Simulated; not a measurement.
# SrCl2 (Fm-3m), small polaron or free hole, part 2 of 2

Question: is an added hole in SrCl2 (Fm-3m) a free carrier or a small polaron? The trial puts it on a pair of Cl atoms pulled together. The model is a cell of 48 host atoms; several levels of theory are compared, with their cost.

Plane-wave PAW DFT, PBE0; relaxation of all atoms of a supercell at fixed charge in a uniform background; PAW set soft_1.

So far: Starting point; Relaxation with the hole, PBE0.

In doubt: the hybrid run may have settled on a false gap or state (step 2), so the values of those runs are not to be relied on; a hybrid run on one k-point (steps 2, 4), which bears on gaps, levels and energies.

## (2) Relaxation with the hole, PBE0 (continued)

Relaxation path:

| step | energy less that of the first step (eV) | largest force component (eV/Å) |
| --- | --- | --- |
| 1 | 0.0000 | 1.5999 |
| 2 | -0.7352 | 0.2841 |
| 3 | -0.8686 | 0.0967 |
| 4 | -0.8928 | 0.0460 |
| 5 | -0.8968 | 0.0164 |

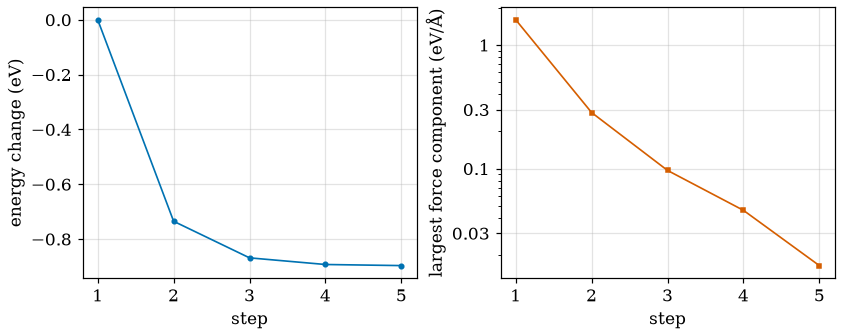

Energy and largest force along the relaxation.

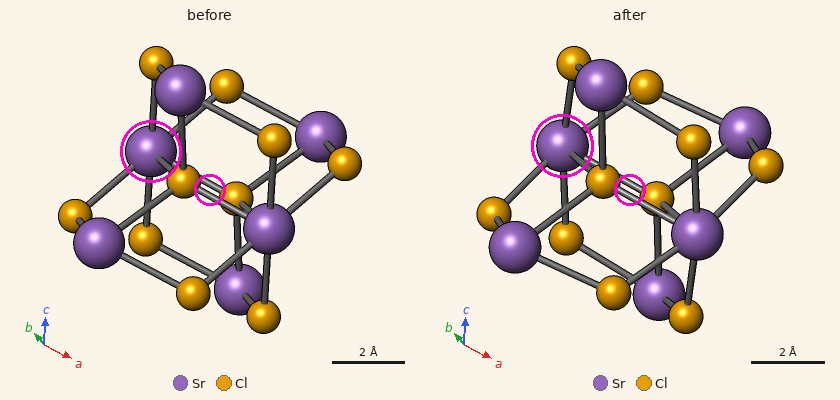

Before and after: the atoms that start within 5 Å of the centre. Sr7, which moves most, is ringed if it is among them. A ring with no atom in it marks the empty centre.

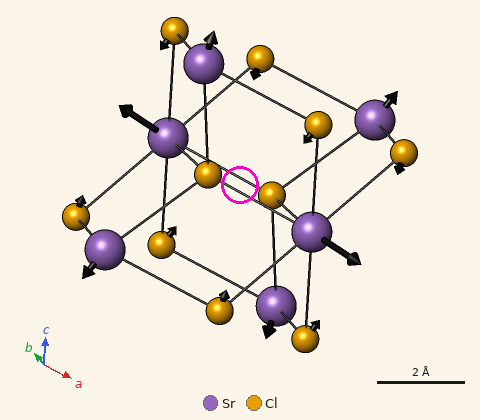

Displacements in the relaxation from the typed sites near the centre, exaggerated, the mean shift taken out; the longest in the cell stands for 0.31 Å. A ring marks the centre wherever it is empty.

The atoms that moved most (Å, from the sites as typed, ahead of the random displacement, the mean shift of all atoms taken out):

| atom | dx | dy | dz | length |
| --- | --- | --- | --- | --- |
| Sr7 | 0.219 | -0.219 | 0.000 | 0.309 |
| Sr10 | -0.219 | 0.218 | 0.000 | 0.309 |
| Cl17 | 0.000 | 0.000 | 0.199 | 0.199 |
| Cl48 | -0.001 | 0.001 | -0.198 | 0.199 |
| Cl35 | 0.102 | -0.100 | -0.032 | 0.147 |
| Cl24 | 0.100 | -0.102 | 0.032 | 0.146 |
| Cl30 | -0.101 | 0.101 | 0.031 | 0.146 |
| Cl41 | -0.101 | 0.100 | -0.032 | 0.146 |

The moves above count from the input, in which the atoms at the trial site were already displaced.

The atoms nearest to the centre after the run:

| atom | distance (Å) |
| --- | --- |
| Cl38 | 1.295 |
| Cl27 | 1.297 |
| Sr10 | 2.751 |
| Sr7 | 2.752 |
| Cl42 | 3.826 |
| Cl18 | 3.827 |
| Cl39 | 3.828 |
| Cl23 | 3.828 |
| Cl21 | 3.829 |
| Cl26 | 3.830 |
| Cl47 | 3.831 |
| Cl44 | 3.831 |

Largest moments: 0.40 μB on Cl38, 0.40 μB on Cl27 and 0.02 μB on Cl48. The sizes of the moments in the atoms' spheres add to about 0.9 μB, shared by 2.3 atoms in effect, 94 % of it within 3.2 Å of the largest: the carrier is localised at or next to the trial site.

## (3) The states that it is compared with

Its energy has a meaning only beside the cell without the carrier and the carrier left in the undistorted cell, under the same functional.

Times on 8 threads of Arm Neoverse V2, shared host:

| charge | start | kind | largest moment on one atom (μB) | time |
| --- | --- | --- | --- | --- |
| 0 | ideal sites | relaxation | - | 36 s |
| +1 | ideal sites | single point, state in doubt | 0.03 | 1.7 min |

Distances from Cl38, which holds the largest moment, without and with the hole:

| atom | without (Å) | with (Å) | change (Å) |
| --- | --- | --- | --- |
| Cl27 | 3.45 | 2.59 | -0.86 |
| Sr7 | 2.99 | 3.04 | 0.05 |
| Sr1 | 2.99 | 3.36 | 0.37 |
| Sr10 | 2.99 | 3.04 | 0.05 |
| Sr6 | 2.99 | 3.36 | 0.37 |

The hole binds Cl38 and Cl27 into a pair, 3.45 Å apart without it and 2.59 Å with it.

## (4) States in the gap, PBE0

A single point on the relaxed atoms asks for the levels and how far each is spread.

The input, qp1_M1_trap.hyb/input.yaml:

```yaml
crystal:
  checkpoint: "../qp1_M1_trap.hrelax.run"
  host: checkpoint
total_charge: 1
basis:
  ecutwfc: 420
  xc_grid: 2
hamiltonian:
  xc: pbe0
  pseudopotentials: { kind: paw, paw: { folder: soft_1 } }
kpoints:
  mp_grid: { grid: [1, 1, 1] }
magnetization:
  spin_polarized: true
  initial_magnetization: 1
  spin_locking: { lock_magnetization: hard }
scf:
  occupations: { method: fixed }
  max_iter: 100
output:
  forces: true
  charged_corrections:
    epsilon: 3.01
    static_epsilon: 7.8
    defect_position: [0.375, 0.375, 0.25]
  eigenvalues: true
  eigenstates: { localisation: true }
  populations: true
  efg: {}
  write_density: true
  write_potential: true
  volumetric_format: npy
checkpoint:
  read: "../qp1_M1_trap.hrelax.run"
  write: "../qp1_M1_trap.hyb.run"
  compress: false
  write_wavefunctions: true
  write_every: 100000
```

Launch:

```bash
$ dft run input.yaml --threads 8 --pin off --max-ram 17899MiB --backend cpu --events-out ev --progress --plain --runs-dir out
```

Numbers of over 12 decimals in the logs are rounded to 6 here.

Output:

```text
[...]
crystal.checkpoint: the structure is that of <dir>, a `relax` run, at its step 5: its result, under pbe0 at a charge of 1 e; 48 atoms read, 2 with a starting moment; crystal.structure_sha256 for this input is
Sr: output.efg is read without spin–orbit coupling, which moves field gradients at and beside such atoms by some per cent and up to a factor of two; PAW files take it under magnetization.noncollinear and magnetization.spin_orbit
[...]
Crystal: 48 atoms, lattice volume = 1318.543 Å³
Basis set: ecut = 420 eV, 25699 PW (Γ), exchange–correlation on 160×160×160 points (8 copies of the dense FFT grid, shifted against one another)
Bands: 240, of which v1, the nominal top of the filled ones, is band 192 counted from 1 (191 counted from 0)
Symmetry: 1 space group operations
[...]
k-points: 1
[...]
Stability of the state it starts from, as read at its close in the collinear treatment: not read, because the functional holds exact exchange (a hybrid, or Hartree-Fock), whose exchange loop this test does not read (fock_operator); its run was given moments
[...]
Frozen-core exchange: fock
[...]
SCF iter   2: F=-91445.326484 eV  HF=-91445.326484 eV  |F-HF|=2.78e-9  |Δ(HF+E_count)|=   3.49e-9  Δρ=3.17e-7 (↑3.03e-7 ↓3.17e-7)  dr2=3.89e-9  dr2_m=1.24e-10  M=1.000 μB ∫|m|=1.111 μB  ethr=2.51e-12 (applied; sched 1.22e-12)  ⟨swp⟩=5.5  Hψ=1172  notcnv=0  defer=6
SCF 1 converged in 2 iterations: F = -91445.326484 eV  dr2 = 3.89e-9
[...]
hybrid outer 1: dexx = +6.621e-10 eV, tail = 8.20e-9 eV
[...]
atom  26  Cl V_zz =    -0.734237   η = 0.5695   by run symmetry: allowed
[...]
atom  27  Cl V_zz =   +26.594973   η = 0.1195   by run symmetry: allowed
[...]
atom  38  Cl V_zz =   +26.604112   η = 0.1198   by run symmetry: allowed
[...]
atom  39  Cl V_zz =    -0.732765   η = 0.5719   by run symmetry: allowed
[...]
atom  42  Cl V_zz =    -0.730558   η = 0.5822   by run symmetry: allowed
[...]
--- Charged-cell corrections in eV (Makov–Payne, q = +1.000 e, ε = 3.010 of the electrons, 7.800 with the ions) ---
[...]
E_corr1          = +0.630072  (monopole, q²α_M/2εL)
  F Makov-Payne    = n/a  (the rows are of the electrons' constant alone; dft place-levels tells what screens the charge)
[...]
--- Band table (eV) ---
[...]
--- Löwdin populations: 48 sites ---
  site symbol       q [e]    m [muB]
     0     Sr      8.3382     0.0005
     1     Sr      8.3416    -0.0000
[...]
6     Sr      8.3394    -0.0015
[...]
9     Sr      8.3394    -0.0015
[...]
17     Cl      7.7400     0.0011
[...]
20     Cl      7.7400     0.0011
  [... 1 atom left out ...]
    22     Cl      7.7400     0.0011
  [... 2 atoms left out ...]
    25     Cl      7.7400     0.0011
    26     Cl      7.3666     0.4791
  [... 10 atoms left out ...]
    37     Cl      7.3665     0.4792
    38     Cl      7.7400     0.0011
  [... 2 atoms left out ...]
    41     Cl      7.7400     0.0010
  [... 6 atoms left out ...]
  spilling = 0.006992 (of n_electrons = 383.000000)
[key lines of the parts left out:]
Magnetization: 1.0000 μB (192.0000 up, 191.0000 down)
Free energy (F): -91445.326484 eV
Fermi energy:    2.082239 (↑ 2.082239, ↓ 2.064259) eV
```

Wall time 57 s (8 threads of Arm Neoverse V2, shared host); peak memory 2.6 GiB.

From eigenstates.tsv, first k-point; energies on the run's zero. The participation number counts the atoms that a state is spread over, of 48; bands count from 0.

| spin | band | energy (eV) | occupation | participation | largest share on | share |
| --- | --- | --- | --- | --- | --- | --- |
| down | 185 | 1.808 | 1.00 | 26.0 | Cl25 | 0.06 |
| down | 186 | 1.881 | 1.00 | 18.4 | Cl31 | 0.07 |
| down | 187 | 1.887 | 1.00 | 18.6 | Cl20 | 0.07 |
| down | 188 | 2.063 | 1.00 | 32.0 | Cl36 | 0.04 |
| down | 189 | 2.063 | 1.00 | 30.5 | Cl37 | 0.04 |
| down | 190 | 2.064 | 1.00 | 25.6 | Cl20 | 0.05 |
| down | 191 | 4.416 | 0.00 | 2.4 | Cl27 | 0.45 |
| down | 192 | 9.548 | 0.00 | 46.9 | Cl17 | 0.03 |
| down | 193 | 9.680 | 0.00 | 42.5 | Sr4 | 0.05 |
| down | 194 | 9.689 | 0.00 | 45.8 | Sr4 | 0.03 |
| down | 195 | 9.704 | 0.00 | 43.6 | Sr1 | 0.04 |
| up | 186 | 1.809 | 1.00 | 24.6 | Cl25 | 0.07 |
| up | 187 | 1.878 | 1.00 | 18.2 | Cl31 | 0.07 |
| up | 188 | 1.885 | 1.00 | 18.4 | Cl20 | 0.07 |
| up | 189 | 2.053 | 1.00 | 31.0 | Cl29 | 0.04 |
| up | 190 | 2.055 | 1.00 | 29.8 | Cl37 | 0.05 |
| up | 191 | 2.082 | 1.00 | 26.4 | Cl20 | 0.05 |
| up | 192 | 9.538 | 0.00 | 46.8 | Cl17 | 0.03 |
| up | 193 | 9.674 | 0.00 | 42.7 | Sr4 | 0.05 |
| up | 194 | 9.688 | 0.00 | 45.8 | Sr4 | 0.03 |
| up | 195 | 9.696 | 0.00 | 43.8 | Sr1 | 0.04 |
| up | 196 | 10.333 | 0.00 | 23.6 | Sr7 | 0.12 |

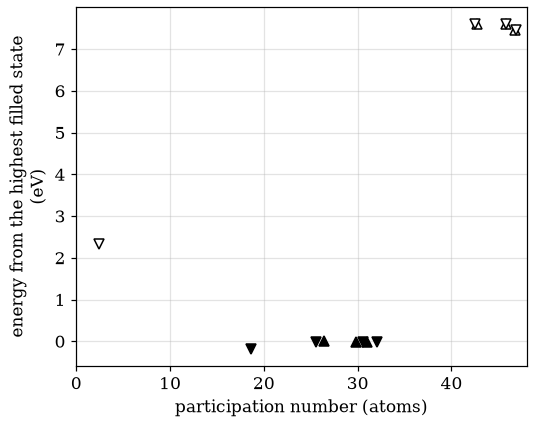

States next to the filling edge at the first k-point: energy against spread. Filled marks are occupied, open marks empty; triangles up and down are the spins.

Under PBE0 at the zone centre alone, the highest filled state is spin up, spread over 26 of 48 atoms, and the lowest empty one, 2.33 eV above it, is spin down, spread over 2 of 48 atoms.

Löwdin populations of the atoms near the centre, and their excess over far atoms of the same element, which can also hold differences between inequivalent host sites (the log counts sites from 0):

| atom | distance from the centre (Å) | electrons | excess |
| --- | --- | --- | --- |
| Cl38 | 1.30 | 7.367 | -0.373 |
| Cl27 | 1.30 | 7.367 | -0.373 |
| Sr10 | 2.75 | 8.339 | -0.002 |
| Sr7 | 2.75 | 8.339 | -0.002 |
| Cl42 | 3.83 | 7.740 | 0.001 |
| Cl18 | 3.83 | 7.740 | 0.001 |
| Cl39 | 3.83 | 7.740 | 0.001 |
| Cl23 | 3.83 | 7.740 | 0.001 |

The largest moments in the atoms' spheres: Cl38 0.40, Cl27 0.40, Cl48 0.02, Cl17 0.02, Cl21 0.00, Cl44 0.00 μB.

Isotropic hyperfine couplings from the contact spin densities (Fermi contact term with core polarisation, no dipolar part), the largest:

| atom | isotope | distance from the centre (Å) | contact spin density (e/Å³) | A (MHz) |
| --- | --- | --- | --- | --- |
| Cl27 | 35Cl | 1.30 | 1.03 | 67.2 |
| Cl38 | 35Cl | 1.30 | 1.03 | 67.1 |
| Cl48 | 35Cl | 4.98 | 0.0582 | 3.8 |
| Cl17 | 35Cl | 4.98 | 0.0581 | 3.8 |
| Sr10 | 87Sr | 2.75 | -0.0579 | 1.7 |
| Sr7 | 87Sr | 2.75 | -0.0579 | 1.7 |
| Cl42 | 35Cl | 3.83 | -0.00428 | -0.3 |
| Cl23 | 35Cl | 3.83 | -0.00426 | -0.3 |
| Cl18 | 35Cl | 3.83 | -0.00425 | -0.3 |
| Cl39 | 35Cl | 3.83 | -0.00424 | -0.3 |

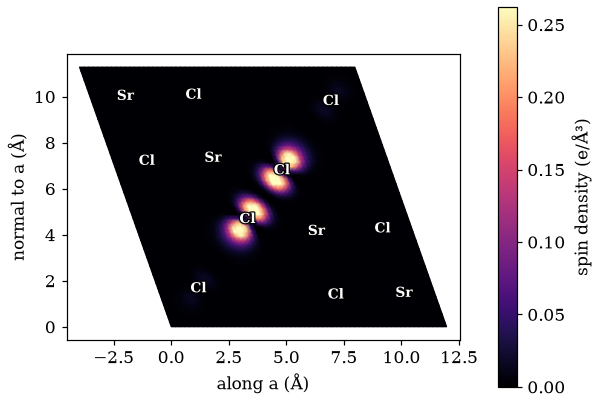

Spin density in the ab plane at fractional z = 0.250, through the centre, with atoms of Sr and Cl within 0.45 Å of it.

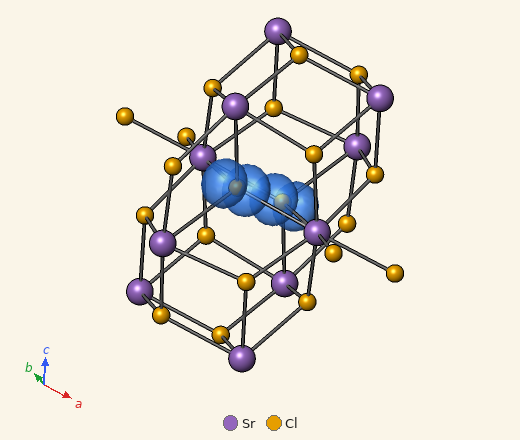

Surface of spin density = 0.037 e/Å³, which holds about 70 % of the integral of its size. Atoms within 5.5 Å of the centre are drawn.

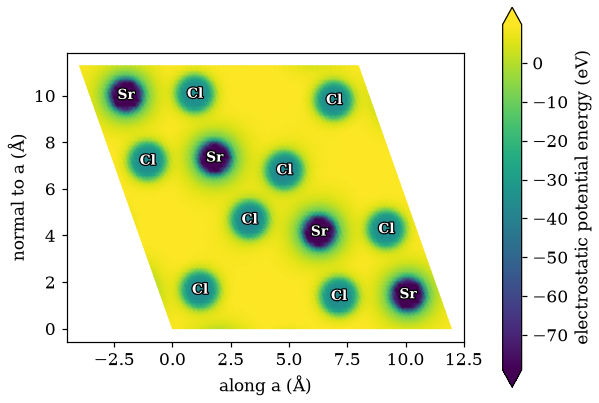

Electrostatic potential energy in the ab plane at fractional z = 0.250, through the centre, with atoms of Sr and Cl within 0.45 Å of it. With pseudopotentials it is smooth inside the atoms' cores, unlike the true potential.

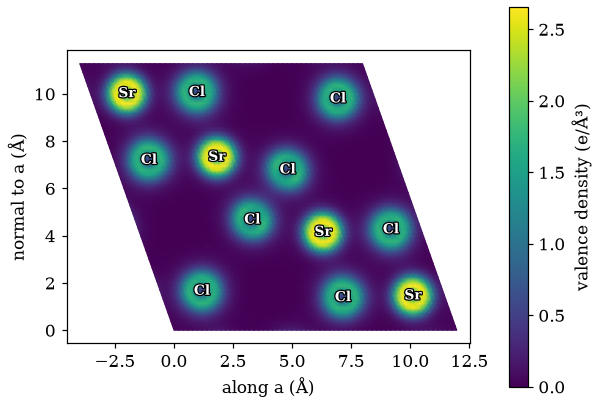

Valence density in the ab plane at fractional z = 0.250, through the centre, with atoms of Sr and Cl within 0.45 Å of it. It is the smooth field of the valence electrons, not physical close to the nuclei.

Uncorrected and at zero smearing, the relaxed cell lies 0.47 eV below the carrier in the undistorted cell.

This is not yet the binding energy: the image correction is missing, and with exact exchange at one k-point the spread carrier of the reference is itself shifted by a finite-cell term.

## (5) Placing the level against the band edges

A charged cell interacts with its images and has another zero of potential than the host, so place-levels corrects and aligns it with a run of the defect-free crystal.

The input, levels.hyb.yaml:

```yaml
host:
  run: host.hyb.run
states: [qp1_M1_trap.hyb.run, q0_ideal.hyb.run, q0_M2_trap.hyb.run]
geometry_from:
  qp1_M1_trap.hyb.run: qp1_M1_trap.hrelax.run
  q0_ideal.hyb.run: q0_ideal.hrelax.run
  q0_M2_trap.hyb.run: q0_M2_trap.hrelax.run
chemical_potentials: {}
```

Launch:

```bash
$ dft place-levels levels.hyb.yaml -- --threads 8 --pin off --max-ram 17899MiB
```

Output:

```text
[...]
(+1/0) 0.345 eV above the valence edge, 7.140 eV under the conduction edge
formation energy of charge +1: -0.345 eV with the Fermi level at the valence edge
formation energy of charge 0: -0.000 eV with the Fermi level at the valence edge
  edges by pbe0, gap 7.485 eV; the host is sampled to repeats of 11.96 Å
  the defect's cells are sampled to repeats of 11.96 Å, like sampling
  charge +1: -91445.0747 eV with its correction of +0.252 eV, at epsilon 7.8, aligned at sites: +0.0086 eV, mean over 18 atomic sites at or beyond 5.98 Å from the defect at [0.3750, 0.3750, 0.2500], with -0.000368 for the charge's moments and without [...]
  charge +1: by its spins about the atoms it stands at 0.375 0.375 0.250, with an rms radius of about 2.0 Å (1.3 1.3 0.7 Å across the planes of the cell's vectors)
  charge 0: +0.000 eV for its dipole among its images, +0.000 omitted
  charge 0: states[2] (q0_M2_trap.hyb.run) stands 6.264 eV higher, with a moment of 2.00 μB against 0.00
  of the host: (host) band edges are its mesh's, and a band can turn off it. A run with kpoints.band_path: { path: [VBM, CBM], npoints: 1 } finds the zone's; [...]
  of states[0] (qp1_M1_trap.hyb.run): its only k-point is the zone centre, where a defect's energies can be off by tenths of an eV or more: see "From the zone centre to a mesh" in the quickstart; [...]
  of states[1] (q0_ideal.hyb.run): its only k-point is the zone centre, where a defect's energies can be off by tenths of an eV or more: see "From the zone centre to a mesh" in the quickstart
  of states[2] (q0_M2_trap.hyb.run): its only k-point is the zone centre, where a defect's energies can be off by tenths of an eV or more: see "From the zone centre to a mesh" in the quickstart; [...]
```

It took 0.66 s on 8 threads.

Counted from the neutral cell, this state lies 0.34 eV below a free hole at the valence top.

## (6) Koopmans check

With the atoms held, the hole is filled again. If the energy is linear in the filling of the trapped state, its one-particle level equals the difference of the two total energies; the miss tells whether the cure for self-interaction is too weak or too strong.

The input, vertical.hyb.yaml:

```yaml
host:
  run: host.hyb.run
states: [qp1_M1_trap.hyb.run, q0_ideal.hyb.run, q0_M2_trap.hyb.run]
geometry_from:
  qp1_M1_trap.hyb.run: qp1_M1_trap.hrelax.run
  q0_ideal.hyb.run: q0_ideal.hrelax.run
  q0_M2_trap.hyb.run: q0_M2_trap.hrelax.run
  qp1_M1_trap.hyb.at_q0.run: qp1_M1_trap.hrelax.run
chemical_potentials: {}
epsilon: 3.01
static_epsilon: 7.8
vertical:
  - { from: qp1_M1_trap.hyb.run, to: qp1_M1_trap.hyb.at_q0.run, alignment: { sites: { defect_position: [0.375, 0.375, 0.25] } } }
```

Launch:

```bash
$ dft place-levels vertical.hyb.yaml -- --threads 8 --pin off --max-ram 17899MiB
```

Output:

```text
[...]
(+1/0) 0.345 eV above the valence edge, 7.140 eV under the conduction edge
formation energy of charge +1: -0.345 eV with the Fermi level at the valence edge
formation energy of charge 0: -0.000 eV with the Fermi level at the valence edge
vertical +1 to 0: -5.084 eV against the conduction edge, +2.401 eV against the valence edge
  from vertical[0].from (qp1_M1_trap.hyb.run) to vertical[0].to (qp1_M1_trap.hyb.at_q0.run): correction +0.134 eV (with +0.000 eV of the moments' energy among images, +0.000 omitted), at epsilon 3.01, the first's at 7.8; [...]
  one-particle level at charge +1: +1.844 eV over the valence edge, correction -0.494 eV
  of that level: its mesh has one k-point along a cell vector, or a list of points, so that it can be tenths of an eV off: output.eigenstates.nscf_kmesh removes part of the error, and two divisions an axis in kpoints.mp_grid remove most of it
  one-particle level at charge 0: +2.947 eV over the valence edge, correction +0.762 eV
[...]
edges by pbe0, gap 7.485 eV; the host is sampled to repeats of 11.96 Å
  the defect's cells are sampled to repeats of 11.96 Å, like sampling
[...]
charge +1: by its potential at epsilon 3.01 it stands at 0.375 0.375 0.250, with an rms radius of about 1.5 Å (1.1 1.1 0.0 Å across the planes of the cell's vectors)
  charge 0: +0.000 eV for its dipole among its images, +0.000 omitted
[...]
of vertical[0].from (qp1_M1_trap.hyb.run): its only k-point is the zone centre, where a defect's energies can be off by tenths of an eV or more: see "From the zone centre to a mesh" in the quickstart; [...]
  of vertical[0].to (qp1_M1_trap.hyb.at_q0.run): its only k-point is the zone centre, where a defect's energies can be off by tenths of an eV or more: see "From the zone centre to a mesh" in the quickstart; [...]
```

The job ended after 0.75 s (8 threads).

For the trial state:

| vertical level from total energies (eV) | its correction (eV) | one-particle level at charge +1 (eV) | at charge 0 (eV) |
| --- | --- | --- | --- |
| 2.40 | 0.13 | 1.84 | 2.95 |

All above the valence top and corrected for the images. The level at charge +1 misses the vertical level by 0.56 eV, less than the image corrections that enter it (-0.49 eV on the one-particle level, 0.13 eV on the vertical one), so the test is rough.

## (7) Relaxing again with PBEsol

As a control, the same structure relaxes without exact exchange or U. The start is the structure of PBE0.

The input, qp1_M1_trap.semirelax/input.yaml:

```yaml
crystal:
  checkpoint: "../qp1_M1_trap.hrelax.run"
  host: checkpoint
total_charge: 1
basis:
  ecutwfc: 420
  xc_grid: 2
hamiltonian:
  xc: pbesol
  pseudopotentials: { kind: paw, paw: { folder: soft_1 }, xc_functional: pbe }
kpoints:
  mp_grid: { grid: [1, 1, 1] }
magnetization:
  spin_polarized: true
  initial_magnetization: 1
  spin_locking: { lock_magnetization: hard }
scf:
  occupations: { method: fermi_dirac, width: 0.01 }
  max_iter: 100
output:
  forces: true
  charged_corrections:
    epsilon: 3.01
    static_epsilon: 7.8
    defect_position: [0.375, 0.375, 0.25]
relax:
  f_tol: 0.02
  max_steps: 60
  escape_saddle: false
checkpoint:
  read: "../qp1_M1_trap.hrelax.run"
  write: "../qp1_M1_trap.semirelax.run"
  compress: false
  write_wavefunctions: true
  write_every: 100000
```

Launch:

```bash
$ dft run input.yaml --threads 8 --pin off --max-ram 17899MiB --backend cpu --events-out ev --progress --plain --runs-dir out
```

Run time: 36 s. Hardware: 8 threads; peak memory 2.1 GiB; 4.5 min of CPU time.

The relaxation took 6 steps and gained 0.38 eV.

From the single point at the end of this step. The sizes of the moments in the atoms' spheres add to about 1.0 μB, shared by more than 30 atoms in effect: the carrier has spread out.

No level is given here: the program refused to align this charged cell with the host.

## (8) All levels of theory side by side

| level of theory | atoms | gap (eV) | atoms that share the moment | localised | energy against the free hole (eV) | Koopmans miss (eV) | time for the trial state |
| --- | --- | --- | --- | --- | --- | --- | --- |
| PBE0 † | relaxed | 7.48 | 2.3 | yes | -0.34 | -0.56 | 6.8 min |
| PBEsol | relaxed | - | more than 30 | no | - | - | 47 s |

† Here the hybrid relaxation or its single point carries a warning about the state that it reached (a narrow gap in its semilocal warm-up or between frontier levels), so a lower state with the carrier may exist.

## (9) Results

| Property | Result |
| --- | --- |
| carrier localised (PBEsol) | no |
| state found, lowest state in doubt (PBE0) | localised |

**Reading.** With PBE0 the hole is localised, shared by Cl38 and Cl27, and lies 0.34 eV below the free carrier: a stable small polaron at this level. The hybrid relaxation or its single point carries a warning about the state that it reached (a narrow gap in its semilocal warm-up or between frontier levels), so a lower state with the carrier may exist; the numbers describe the state found. The hole binds Cl38 and Cl27 into a pair, 3.45 Å apart without it and 2.59 Å with it (PBE0). The answer hangs on the method: localised after relaxing with PBE0, spread with PBEsol. Semilocal functionals favour spread carriers, so their answer alone decides nothing. The Koopmans misses (0.56 eV with PBE0) allow no firm verdict on self-interaction, since a miss is smaller than the correction that enters it. A relaxation step took 70 s with PBE0 and 6 s with PBEsol. Band edges are read at the supercell's zone centre, where a test without exact exchange finds the host's gap within 0.05 eV of that on a dense mesh. The point with the carrier in the undistorted cell ran without the search for lower states. One trial site was relaxed, so another site or form can lie lower. Limits: sampling at the zone centre alone can move energies of charged and open-shell states by tenths of an eV or more in cells of this size.

[Logs are printed without paths, hosts, clocks, repeated set-up lines and the standing remarks that a program may print on its own settings, such as how far it seeks lower states.]

[Hosts, paths, dates, database ids (printed as entryN), source tags and the programs' standing remarks are cut or masked in the printed files.]

[For some hosts the program warned that the k-mesh of the response run may be too coarse for force constants and the static dielectric constant; such warnings are not shown here.]
